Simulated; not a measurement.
# Monte Carlo simulation of the spins in Fe

Fe in the orthorhombic space group Fmmm; a = 2.997 Å, b = 3.883 Å and c = 3.930 Å. Classical Heisenberg spins (512 of them), simulated by Monte Carlo with exchange couplings computed with PBEsol.

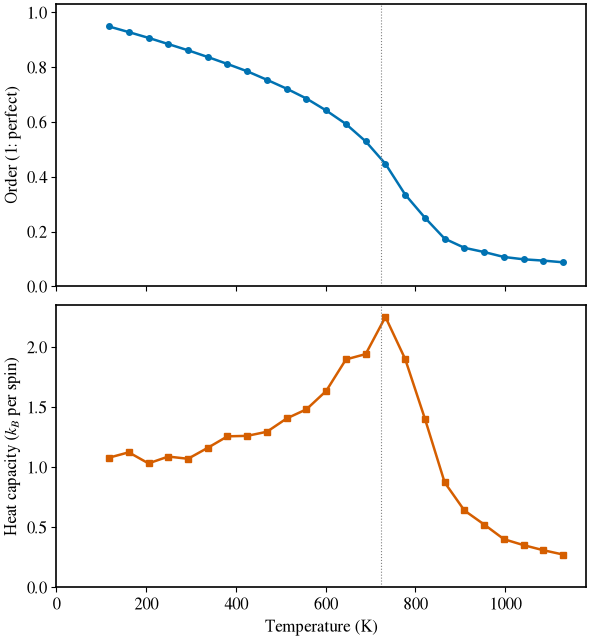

The heat capacity peaks near 723 K, where the ferromagnetic order breaks down; the grid of temperatures makes this uncertain by some 44 K. Mean-field theory with the same couplings puts the transition at 1026 K, about 40 % higher, because it leaves out the fluctuations of neighbouring spins. Couplings and temperature belong to the order that was computed; the real material may order differently. Above the peak a little order remains because the simulated piece of crystal is finite, and the scatter of the points is statistical. Towards low temperature the heat capacity tends to one k_B per spin, not to zero: the spins are classical vectors.

This is not the usual form of Fe, which has the space group Im3̄m.

Run time: 9.5 min on 4 threads of Intel Xeon Platinum 8223CL at 3.00GHz (Skylake/Cascade Lake), shared host (SCF, exchange couplings and bands, from a saved state, PBEsol, spin-polarised, Fe, 1 atom, k-mesh 20×20×20, cutoff 420 eV). The earlier runs whose files it reads are not counted.
